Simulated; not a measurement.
# C2H6F radical: geometry at several levels, part 4 of 4

Wanted for C2H6F radical: geometry at several levels. Spin multiplicity 2.

Gaussian bases. Earlier steps stand in the parts before.

## (7) Relaxation, PBE0-D4/def2-TZVPP

input.yaml reads:

```yaml
crystal:
  periodic: [false, false, false]
  atoms:
    - { symbol: F, position_ang: [1.67002964, -0.31472804, -0.33473774] }
    - { symbol: C, position_ang: [-0.55580399, 0.84638747, 0.87286238] }
    - { symbol: C, position_ang: [-1.28282635, 0.17296704, -0.23563638] }
    - { symbol: H, position_ang: [1.09382056, 0.22125548, 0.20425883] }
    - { symbol: H, position_ang: [-0.39492751, 1.93754889, 0.85585282] }
    - { symbol: H, position_ang: [-0.46136341, 0.35099212, 1.85408212] }
    - { symbol: H, position_ang: [-1.03336337, -0.90557907, -0.29558522] }
    - { symbol: H, position_ang: [-1.06393424, 0.6337117, -1.21966856] }
    - { symbol: H, position_ang: [-2.39025132, 0.2392644, -0.08955824] }
magnetization:
  spin_polarized: true
  initial_magnetization: 1
basis:
  gaussian: { orbitals: def2-TZVPP }
hamiltonian:
  xc: pbe0
  dispersion: d4
relax:
  f_tol: 0.002
  max_steps: 150
```

On the command line:

```sh
$ dft run input.yaml --threads 2 --pin off --max-ram 5120MiB --backend cpu --events-out ev --progress --plain --runs-dir out
```

Output:

```text
Warning: RAYON_NUM_THREADS=2 ignored (pool sized by the plan → 2); use --threads N
The last accepted step is kept in <dir> (removed where the run ends without a failure and the disk answers)
Engine: dft, x86_64-unknown-linux-gnu
Functional definition: PBE0
  parameter a = 0.25
  parameter kappa = 0.804
  parameter beta = 0.06672455060314922
  exchange = (1 - a)*pbe_x(kappa = kappa, mu = beta*pi^2/3) + a*exact_x
  correlation = pbe_c(beta = beta)
870 factors; their error is unknown
mean field evaluation 1: about -4878.2701 eV, gradient 3.7e1 eV
mean field evaluation 2: about -4876.5196 eV, gradient 4.3e1 eV
mean field evaluation 4: about -4883.9758 eV, gradient 1.9e0 eV
mean field evaluation 8: about -4883.9884 eV, gradient 6.1e-2 eV
mean field evaluation 16: about -4883.9914 eV, gradient 1.5e-4 eV
mean field -4883.99144092 eV, -179.4833749656 hartree, gradient 4.1e-5 eV, S^2 0.754764; 0 other end points of the search recorded, 0 dependent functions left out
the calculation of the forces begins
reference -4883.99146509 eV, -179.4833758536 hartree; 14, 13 occupied and 163, 164 virtual orbitals, 870 factors
relax step   1: F+E_penalty+E_count = -4884.06739773 eV  Δ(F+E_penalty+E_count) = +0.000e0 eV  max|allowed force component| = 6.336e-1 eV/Å  Δτ_max = 0.0000 Å  (29 SCF iters, accepted)
these checks for a lower state are left out or cut short: starts, cluster_reference, orbital_swaps, neighbouring_geometries, increment
870 factors; their error is unknown
mean field -4884.02842786 eV, -179.4847342104 hartree, gradient 1.4e-5 eV, S^2 0.754644; 0 other end points of the search recorded, 0 dependent functions left out
the calculation of the forces begins
reference -4884.02845185 eV, -179.4847350920 hartree; 14, 13 occupied and 163, 164 virtual orbitals, 870 factors
relax step   2: F+E_penalty+E_count = -4884.10294963 eV  Δ(F+E_penalty+E_count) = -3.555e-2 eV  max|allowed force component| = 1.094e0 eV/Å  Δτ_max = 0.1911 Å  (33 SCF iters, accepted)
these checks for a lower state are left out or cut short: starts, cluster_reference, orbital_swaps, neighbouring_geometries, increment
870 factors; their error is unknown
mean field evaluation 32: about -4884.0510 eV, gradient 1.9e-5 eV
mean field -4884.05103204 eV, -179.4855648988 hartree, gradient 1.9e-5 eV, S^2 0.754626; 0 other end points of the search recorded, 0 dependent functions left out
the calculation of the forces begins
reference -4884.05105593 eV, -179.4855657766 hartree; 14, 13 occupied and 163, 164 virtual orbitals, 870 factors
relax step   3: F+E_penalty+E_count = -4884.12485505 eV  Δ(F+E_penalty+E_count) = -2.191e-2 eV  max|allowed force component| = 7.160e-1 eV/Å  Δτ_max = 0.1270 Å  (33 SCF iters, accepted)
these checks for a lower state are left out or cut short: starts, cluster_reference, orbital_swaps, neighbouring_geometries, increment
870 factors; their error is unknown
mean field -4884.06114055 eV, -179.4859363795 hartree, gradient 1.5e-5 eV, S^2 0.754620; 0 other end points of the search recorded, 0 dependent functions left out
the calculation of the forces begins
reference -4884.06116443 eV, -179.4859372574 hartree; 14, 13 occupied and 163, 164 virtual orbitals, 870 factors
relax step   4: F+E_penalty+E_count = -4884.13452908 eV  Δ(F+E_penalty+E_count) = -9.674e-3 eV  max|allowed force component| = 9.001e-2 eV/Å  Δτ_max = 0.0643 Å  (34 SCF iters, accepted)
these checks for a lower state are left out or cut short: starts, cluster_reference, orbital_swaps, neighbouring_geometries, increment
870 factors; their error is unknown
mean field -4884.05650662 eV, -179.4857660860 hartree, gradient 1.4e-5 eV, S^2 0.754659; 0 other end points of the search recorded, 0 dependent functions left out
the calculation of the forces begins
reference -4884.05653050 eV, -179.4857669634 hartree; 14, 13 occupied and 163, 164 virtual orbitals, 870 factors
relax step   5: F+E_penalty+E_count = -4884.13020513 eV  Δ(F+E_penalty+E_count) = +4.324e-3 eV  max|allowed force component| = 2.327e-1 eV/Å  Δτ_max = 0.0688 Å  (34 SCF iters, rejected (line search))
these checks for a lower state are left out or cut short: starts, cluster_reference, orbital_swaps, neighbouring_geometries, increment
870 factors; their error is unknown
mean field -4884.06282735 eV, -179.4859983683 hartree, gradient 1.2e-5 eV, S^2 0.754636; 0 other end points of the search recorded, 0 dependent functions left out
the calculation of the forces begins
reference -4884.06285132 eV, -179.4859992493 hartree; 14, 13 occupied and 163, 164 virtual orbitals, 870 factors
relax step   6: F+E_penalty+E_count = -4884.13594884 eV  Δ(F+E_penalty+E_count) = -1.420e-3 eV  max|allowed force component| = 2.083e-2 eV/Å  Δτ_max = 0.0297 Å  (33 SCF iters, accepted)
these checks for a lower state are left out or cut short: starts, cluster_reference, orbital_swaps, neighbouring_geometries, increment
870 factors; their error is unknown
mean field -4884.06291453 eV, -179.4860015724 hartree, gradient 1.2e-5 eV, S^2 0.754631; 0 other end points of the search recorded, 0 dependent functions left out
the calculation of the forces begins
reference -4884.06293848 eV, -179.4860024523 hartree; 14, 13 occupied and 163, 164 virtual orbitals, 870 factors
relax step   7: F+E_penalty+E_count = -4884.13606179 eV  Δ(F+E_penalty+E_count) = -1.129e-4 eV  max|allowed force component| = 9.085e-3 eV/Å  Δτ_max = 0.0137 Å  (34 SCF iters, accepted)
these checks for a lower state are left out or cut short: starts, cluster_reference, orbital_swaps, neighbouring_geometries, increment
870 factors; their error is unknown
mean field evaluation 64: about -4884.0630 eV, gradient 2.1e-4 eV
mean field -4884.06302635 eV, -179.4860056815 hartree, gradient 1.2e-5 eV, S^2 0.754629; 0 other end points of the search recorded, 0 dependent functions left out
the calculation of the forces begins
reference -4884.06305030 eV, -179.4860065619 hartree; 14, 13 occupied and 163, 164 virtual orbitals, 870 factors
relax step   8: F+E_penalty+E_count = -4884.13611074 eV  Δ(F+E_penalty+E_count) = -4.895e-5 eV  max|allowed force component| = 9.824e-3 eV/Å  Δτ_max = 0.0106 Å  (35 SCF iters, accepted)
these checks for a lower state are left out or cut short: starts, cluster_reference, orbital_swaps, neighbouring_geometries, increment
870 factors; their error is unknown
mean field -4884.06313265 eV, -179.4860095881 hartree, gradient 1.2e-5 eV, S^2 0.754630; 0 other end points of the search recorded, 0 dependent functions left out
the calculation of the forces begins
reference -4884.06315662 eV, -179.4860104689 hartree; 14, 13 occupied and 163, 164 virtual orbitals, 870 factors
relax step   9: F+E_penalty+E_count = -4884.13614961 eV  Δ(F+E_penalty+E_count) = -3.887e-5 eV  max|allowed force component| = 8.941e-3 eV/Å  Δτ_max = 0.0191 Å  (33 SCF iters, accepted)
these checks for a lower state are left out or cut short: starts, cluster_reference, orbital_swaps, neighbouring_geometries, increment
870 factors; their error is unknown
mean field -4884.06313258 eV, -179.4860095853 hartree, gradient 1.2e-5 eV, S^2 0.754629; 0 other end points of the search recorded, 0 dependent functions left out
the calculation of the forces begins
reference -4884.06315654 eV, -179.4860104660 hartree; 14, 13 occupied and 163, 164 virtual orbitals, 870 factors
relax step  10: F+E_penalty+E_count = -4884.13615577 eV  Δ(F+E_penalty+E_count) = -6.159e-6 eV  max|allowed force component| = 4.067e-3 eV/Å  Δτ_max = 0.0029 Å  (35 SCF iters, accepted)
these checks for a lower state are left out or cut short: starts, cluster_reference, orbital_swaps, neighbouring_geometries, increment
870 factors; their error is unknown
mean field -4884.06312325 eV, -179.4860092426 hartree, gradient 1.2e-5 eV, S^2 0.754628; 0 other end points of the search recorded, 0 dependent functions left out
the calculation of the forces begins
reference -4884.06314721 eV, -179.4860101232 hartree; 14, 13 occupied and 163, 164 virtual orbitals, 870 factors
relax step  11: F+E_penalty+E_count = -4884.13616049 eV  Δ(F+E_penalty+E_count) = -4.725e-6 eV  max|allowed force component| = 1.606e-3 eV/Å  Δτ_max = 0.0034 Å  (35 SCF iters, accepted)
these checks for a lower state are left out or cut short: starts, cluster_reference, orbital_swaps, neighbouring_geometries, increment
870 factors; their error is unknown
mean field -4884.06311690 eV, -179.4860090091 hartree, gradient 1.2e-5 eV, S^2 0.754630; 0 other end points of the search recorded, 0 dependent functions left out
the calculation of the forces begins
reference -4884.06314086 eV, -179.4860098897 hartree; 14, 13 occupied and 163, 164 virtual orbitals, 870 factors
relax step  12: F+E_penalty+E_count = -4884.13616222 eV  Δ(F+E_penalty+E_count) = -1.726e-6 eV  max|allowed force component| = 1.975e-3 eV/Å  Δτ_max = 0.0027 Å  (35 SCF iters, accepted)
870 factors; their error is unknown
mean field evaluation 96: about -4884.0569 eV, gradient 3.1e-1 eV
mean field -4884.06311690 eV, -179.4860090091 hartree, gradient 1.2e-5 eV, S^2 0.754630; 1 other end points of the search recorded, 0 dependent functions left out
the calculation of the forces begins
reference -4884.06314086 eV, -179.4860098897 hartree; 14, 13 occupied and 163, 164 virtual orbitals, 870 factors
Total energy: -4884.13618618 eV, -179.4886942557 hartree
Atom 0 at     2.008217    -0.112535    -0.190134 Å, force     0.000006     0.000023    -0.000130 eV/Å
Atom 1 at    -0.565421     0.776275     0.826382 Å, force    -0.000822    -0.000800    -0.001445 eV/Å
Atom 2 at    -1.397654     0.170323    -0.235236 Å, force     0.001562     0.000628     0.001975 eV/Å
Atom 3 at     1.215511     0.204216     0.189574 Å, force     0.000290    -0.000249     0.000016 eV/Å
Atom 4 at    -0.310863     1.829175     0.787679 Å, force    -0.000362    -0.000087     0.000341 eV/Å
Atom 5 at    -0.453399     0.279954     1.783460 Å, force     0.000092     0.000444     0.000234 eV/Å
Atom 6 at    -1.293274    -0.915680    -0.266424 Å, force     0.000169    -0.000808    -0.000174 eV/Å
Atom 7 at    -1.157813     0.571414    -1.221553 Å, force     0.000296     0.000382    -0.000984 eV/Å
Atom 8 at    -2.463923     0.378679    -0.061878 Å, force    -0.001231     0.000467     0.000168 eV/Å
Dipole moment:    -0.565348     0.150510     0.153610 e Å
```

It took 1.7 min on 2 threads of Intel Xeon at 2.50GHz (Skylake/Cascade Lake), shared host; peak memory 0.36 GiB.

The steps of the relaxation:

| step | energy from step 1 (eV) | largest force component (eV/Å) |
| --- | --- | --- |
| 1 | 0.0000 | 0.6336 |
| 2 | -0.0356 | 1.0936 |
| 3 | -0.0575 | 0.7160 |
| 4 | -0.0671 | 0.0900 |
| 5 | -0.0628 | 0.2327 |
| 6 | -0.0686 | 0.0208 |
| 7 | -0.0687 | 0.0091 |
| 8 | -0.0687 | 0.0098 |
| 9 | -0.0688 | 0.0089 |
| 10 | -0.0688 | 0.0041 |
| 11 | -0.0688 | 0.0016 |
| 12 | -0.0688 | 0.0020 |

Step 1 is the start. Step 5 was tried and not accepted.

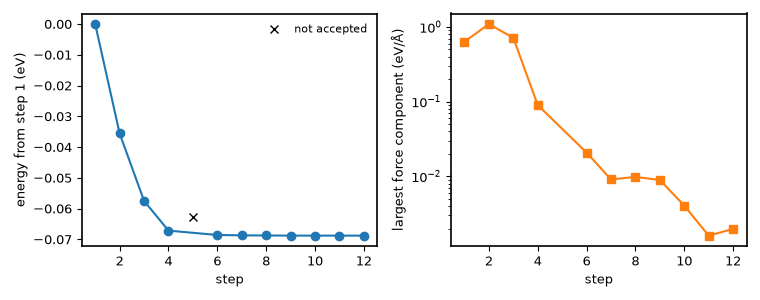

Energy and largest force along the relaxation.

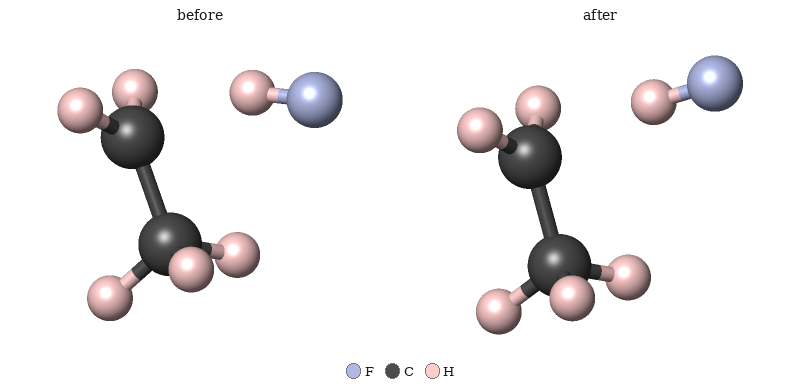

The structure before (left) and after (right) the relaxation, drawn at the same scale.

Before: Bond lengths: C2–C3 1.487 Å, F1–H4 0.954 Å, C2–H5 1.103 Å, C2–H6 1.103 Å, C3–H7 1.109 Å, C3–H8 1.108 Å, C3–H9 1.119 Å. Angles: C2–C3–H7 111.8°, C2–C3–H8 112.2°, C2–C3–H9 111.1°, H7–C3–H8 108.2°, H7–C3–H9 106.7°, H8–C3–H9 106.7°, C3–C2–H5 120.5°, C3–C2–H6 120.1°, H5–C2–H6 116.4°.

After: Bond lengths: C2–C3 1.479 Å, F1–H4 0.934 Å, C2–H5 1.084 Å, C2–H6 1.084 Å, C3–H7 1.091 Å, C3–H8 1.091 Å, C3–H9 1.100 Å. Angles: C2–C3–H7 112.0°, C2–C3–H8 112.0°, C2–C3–H9 110.8°, H7–C3–H8 108.6°, H7–C3–H9 106.6°, H8–C3–H9 106.6°, C3–C2–H5 120.3°, C3–C2–H6 120.3°, H5–C2–H6 116.9°.

## (8) Relaxation, MP2/def2-TZVPP

input.yaml reads:

```yaml
crystal:
  periodic: [false, false, false]
  atoms:
    - { symbol: F, position_ang: [2.00821667, -0.11253538, -0.19013386] }
    - { symbol: C, position_ang: [-0.56542053, 0.77627462, 0.82638196] }
    - { symbol: C, position_ang: [-1.39765422, 0.17032337, -0.23523554] }
    - { symbol: H, position_ang: [1.21551088, 0.20421602, 0.1895736] }
    - { symbol: H, position_ang: [-0.31086339, 1.82917454, 0.78767854] }
    - { symbol: H, position_ang: [-0.45339867, 0.27995397, 1.78346039] }
    - { symbol: H, position_ang: [-1.29327414, -0.91567991, -0.2664239] }
    - { symbol: H, position_ang: [-1.15781339, 0.57141362, -1.22155324] }
    - { symbol: H, position_ang: [-2.46392319, 0.37867914, -0.06187795] }
magnetization:
  spin_polarized: true
  initial_magnetization: 1
basis:
  gaussian: { orbitals: def2-TZVPP }
correlation:
  method: mp2
scf:
  omitted_lower_state_checks: [cluster_reference]
relax:
  f_tol: 0.002
  max_steps: 40
```

On the command line:

```sh
$ dft run input.yaml --threads 2 --pin off --max-ram 5120MiB --backend cpu --events-out ev --progress --plain --runs-dir out
```

Output, cut to the lines that bear on the results:

```text
Warning: RAYON_NUM_THREADS=2 ignored (pool sized by the plan → 2); use --threads N
[...]
[... 1 set-up line as earlier in the session ...]
[...]
1175 factors; integrals over basis functions are off by at most 2.6e-4 eV
[...]
mean field -4862.58709027 eV, -178.6967795875 hartree, gradient 2.0e-6 eV, S^2 0.762651; 0 other end points of the search recorded, 0 dependent functions left out
[...]
Atom 5 at    -0.505444     0.309648     1.815895 Å, force     0.000022    -0.000137     0.000200 eV/Å
Atom 6 at    -1.254329    -0.907110    -0.253890 Å, force     0.000143     0.000035     0.000312 eV/Å
Atom 7 at    -1.119983     0.574892    -1.205324 Å, force    -0.000287    -0.000053     0.000036 eV/Å
Atom 8 at    -2.456796     0.360165    -0.089005 Å, force    -0.000189     0.000082    -0.000263 eV/Å
Dipole moment:    -0.513358     0.157032     0.171106 e Å
Checks for a lower state left out: cluster_reference
```

Run time: 3.3 min. Hardware: 2 threads of Intel Xeon at 2.50GHz (Skylake/Cascade Lake), shared host; peak memory 0.82 GiB.

The steps of the relaxation:

| step | E - E(step 1) (eV) | largest force component (eV/Å) |
| --- | --- | --- |
| 1 | 0.0000 | 0.3109 |
| 2 | -0.0062 | 0.1447 |
| 3 | -0.0062 | 0.1853 |
| 4 | -0.0071 | 0.0258 |
| 5 | -0.0074 | 0.0162 |
| 6 | -0.0075 | 0.0084 |
| 7 | -0.0075 | 0.0096 |
| 8 | -0.0075 | 0.0051 |
| 9 | -0.0075 | 0.0003 |

Step 1 is the start. Step 3 was tried and not accepted.

Before: Bond lengths: C2–C3 1.479 Å, F1–H4 0.934 Å, C2–H5 1.084 Å, C2–H6 1.084 Å, C3–H7 1.091 Å, C3–H8 1.091 Å, C3–H9 1.100 Å. Angles: C2–C3–H7 112.0°, C2–C3–H8 112.0°, C2–C3–H9 110.8°, H7–C3–H8 108.6°, H7–C3–H9 106.6°, H8–C3–H9 106.6°, C3–C2–H5 120.3°, C3–C2–H6 120.3°, H5–C2–H6 116.9°.

After: Bond lengths: C2–C3 1.487 Å, F1–H4 0.929 Å, C2–H5 1.079 Å, C2–H6 1.079 Å, C3–H7 1.088 Å, C3–H8 1.088 Å, C3–H9 1.095 Å. Angles: C2–C3–H7 111.7°, C2–C3–H8 111.7°, C2–C3–H9 110.6°, H7–C3–H8 108.6°, H7–C3–H9 107.0°, H8–C3–H9 107.0°, C3–C2–H5 120.2°, C3–C2–H6 120.2°, H5–C2–H6 117.1°.

## (9) The levels compared

| level | C2–C3 (Å) | rotational constants (MHz) | dipole (D) | CPU time |
| --- | --- | --- | --- | --- |
| HF/STO-3G | 1.5163 | 24396, 3000.3, 2767.6 | 1.58 | 21 s |
| HF/6-31G* | 1.5000 | 21197, 4083.8, 3580.5 | 2.50 | 30 s |
| LDA/def2-SVP | 1.4684 | 21627, 5767, 4846.4 | 2.59 | 41 s |
| PBE-D4/def2-SVP | 1.4869 | 21143, 5218.6, 4435.1 | 2.51 | 79 s |
| PBE0-D4/def2-TZVPP | 1.4788 | 23908, 4233.8, 3774.3 | 2.91 | 3.2 min |
| MP2/def2-TZVPP | 1.4869 | 22822, 4168.2, 3693.4 | 2.71 | 6.2 min |

Constants are for the commonest isotopes at the equilibrium geometry; times are CPU times of the relaxations.

## (10) Summary of results

The summary covers parts 1 to 4.

```
               quantity    value
C2–C3 at MP2/def2-TZVPP  1.487 Å
```

In words: The C–C distance spreads over 0.048 Å, from LDA/def2-SVP (shortest) to HF/STO-3G. A measured dipole moment of C2H6F is 2.7 D (0.37 K; molecule matrix; quoted in “Spectroscopy of free radicals and radical containing entrance-channel complexes in superfluid helium nano-droplets”, 2006, arxiv:physics/0609052); the calculated 2.71 D misses it by +0.2 %. That is MP2/def2-TZVPP.
